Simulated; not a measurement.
Sn2O2F (slab)

```xyz
5
Lattice="3.8202 0.0000 0.0000 0.0000 3.8202 0.0000 0.0000 0.0000 17.8630" Properties=species:S:1:pos:R:3 pbc="T T T"
Sn    2.8651    0.9550    4.0001
O     0.9550    0.9550    5.1815
O     2.8651    2.8651    5.1815
Sn    0.9550    2.8651    6.3630
F     0.9550    0.0000    8.0984
```

Not relaxed (largest force 0.6 eV/Å); PAW files of the earlier set (soft_1); spin-polarised.

These are results of DFT PBE+D3(BJ), scalar-relativistic, plane waves, PAW, not measurements.

The density is the valence pseudo-density of a PAW calculation; it isn't the true density close to the nuclei.

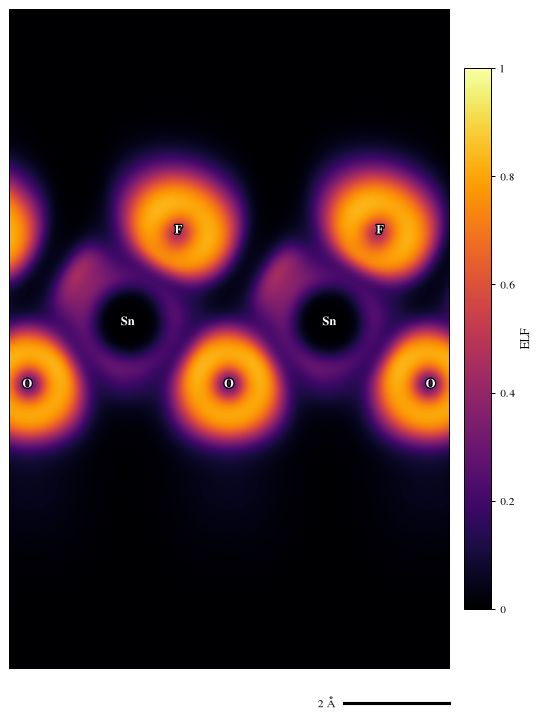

Figure 1. Electron localisation function on the (100) plane of the calculation cell, a cut from vacuum to vacuum.

Question: Interpret the plot.

Answer: The section cuts through O, Sn and F sites. Sn–F (1.98 Å): the ELF peaks at about 0.75 in the valence shell of F, 0.5 Å from its nucleus, and is about 0.25 at the midpoint: no shared electron pair shows on this line. Sn–O (2.25 Å): the ELF peaks at about 0.85 in the valence shell of O, 0.6 Å from its nucleus, and is about 0.25 at the midpoint; no localised pair shows between them. The ELF also peaks beside F, away from the bonds: lone-pair regions.

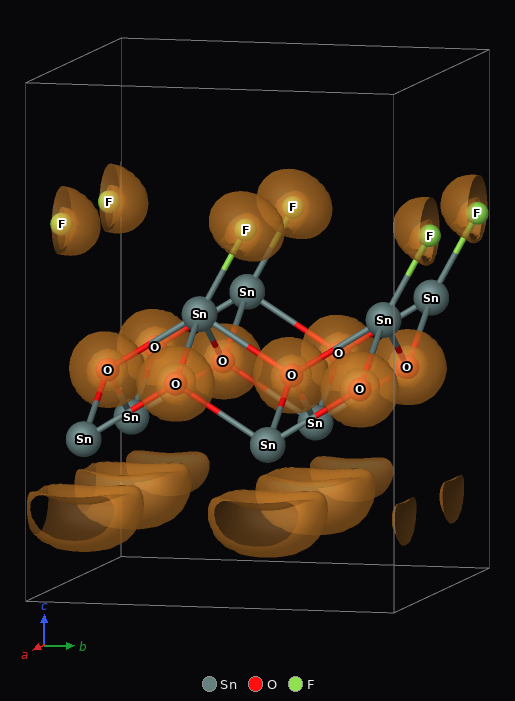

Figure 2. Isosurface of the ELF at 0.75 (orange), seen slightly off an axis. Only the valence region is drawn (cores and ρ < 0.01 e/Å³ removed). Sticks mark near contacts.

Question: Describe the localisation domains.

Answer: The ELF exceeds this value in one lobe on Sn, pointing away from the bonds (lone pairs), one region wrapped around F (its valence shell) and two regions wrapped around O (the valence shell of each), counted in one cell of 5 atoms. Counts are for one cell; the picture repeats the cell along the surface.

Question: Does the calculation make it a metal, or give it a gap?

Answer: It is gapless in this calculation (a metal or semimetal).

The PBE+D3(BJ) relaxation behind this (5 atoms in its input) took 33 s of wall time on one thread of Intel Xeon 6975P-C (Granite Rapids), with a peak memory of 0.57 GiB. Launch command: `dft run input.yaml --threads 1 --pin off --max-ram 3072MiB --backend cpu --events-out ev --progress --plain --runs-dir out`. The host was shared, and the program was a development build.
